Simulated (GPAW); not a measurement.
# Band structure of KF

Carobbiite (KF) in the cubic space group Fm3̄m, with a = 5.344 Å. The plot shows bands calculated in GPAW with the PBE functional (a plane-wave cutoff of 600 eV). Dots are the computed points. Zero is the top of the valence band.

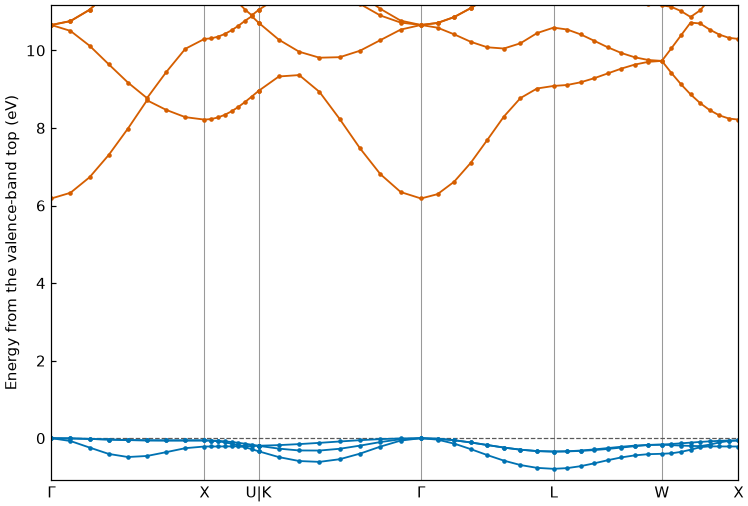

Both band edges lie at Γ on this path. The gap is 6.18 eV and direct on this path, to within 0.01 eV. The uppermost set of filled bands, three in number, spans 0.8 eV on these lines. Gaps from PBE tend to fall short of measured ones, often by a third or more.

Measured cost of this study's runs, whether or not they are used above (GPAW, PBE, KF, 2 atoms, cutoff 600 eV), all on 4 MPI ranks of Arm Neoverse V1, shared host:

| run | k-mesh | wall time |
| --- | --- | --- |
| SCF | 8×8×8 | 7.3 s |
| bands | – | 7.6 s |

Each time is that of one step. Some steps read the files of earlier runs, which need not all be listed here.
